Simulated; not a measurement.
```xyz
4
Lattice="2.6947 0.0000 0.0000 0.0000 2.6947 0.0000 0.0000 0.0000 20.6340" Properties=species:S:1:pos:R:3 pbc="T T T"
Ir    1.3473    1.3473    4.0001
Ir    0.0000    0.0000    5.8169
Ir    1.3473    1.3473    7.6339
C     1.3473    1.3473   10.8640
```

A point of a scan over the structure, not its minimum; not relaxed (largest force 1.1 eV/Å); PAW files of the earlier set (soft_1); the program warned that a starting moment wasn't kept; spin-polarised, but the moments vanished.

These are results of an electronic-structure code, DFT LDA, scalar-relativistic, plane waves, PAW, not measurements.

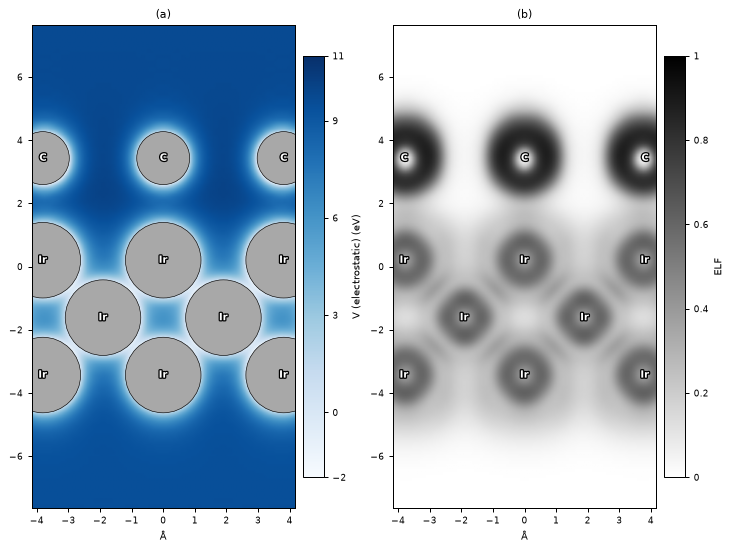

Ir$_{3}$C (slab). (a) electrostatic potential energy of an electron; (b) ELF on the (110) plane of the calculation cell, a cut from vacuum to vacuum. Grey discs cover the atomic cores in the potential map.

Core electrons are frozen (PAW), and the valence fields are smoothed inside the atomic spheres.

### Interpret the plot.

- The plane passes through Ir and C nuclei.
- Ir–Ir (2.63 Å): the ELF is about 0.35 at the midpoint.
- The features right at Ir lie inside the PAW spheres, where the map follows smoothed inner orbitals and isn't to be read closely.

Run time: the LDA single point behind this (4 atoms in its input) needed 49 s of wall time on one thread of Arm Neoverse V1, with a peak memory of 0.41 GiB. The command was `dft run input.yaml --threads 1 --pin off --max-ram 3072MiB --backend cpu --events-out ev --progress --plain --runs-dir out`. The host was shared, so the time is rough. The program was a development build.
